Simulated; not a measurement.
# VSe₂: electron bands by spin

A single layer of VSe₂ with a hexagonal cell, 3.1 Å from its lowest to its highest nuclei, with a = 3.355 Å in the plane. An LDA calculation by the program (a plane-wave cutoff of 420 eV and 18 × 18 × 1 k-points). The cell of 3 atoms carries a moment of 0.43 μB. Zero is the Fermi level, the same for both spins.

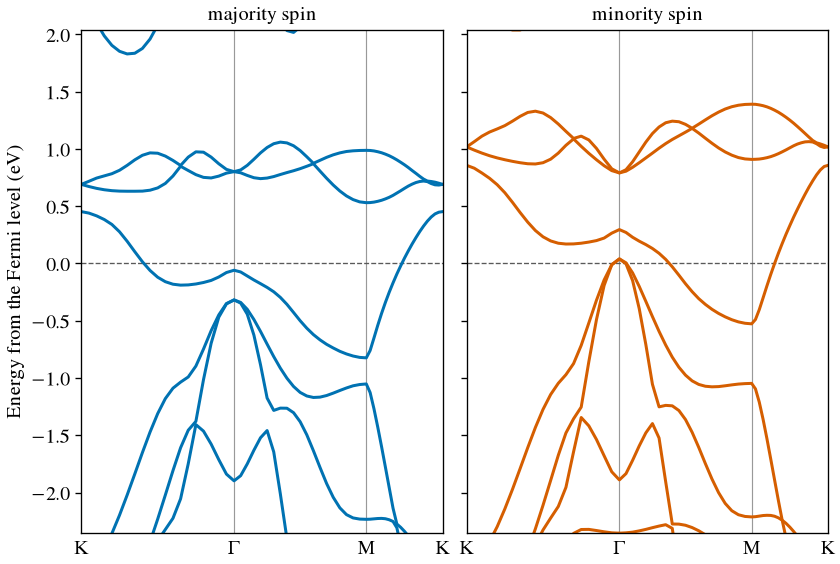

One majority band crosses the Fermi level. Three minority bands cross the Fermi level. The bands are those of this one magnetic state; whether another order of the moments lies lower isn't tested here. Spin–orbit coupling isn't included.

Cost of the run (SCF, bands and DOS, LDA, spin-polarised, VSe2, 3 atoms, k-mesh 18×18×1, cutoff 420 eV): 15 s of wall time on 4 threads of Arm Neoverse V2, shared host.
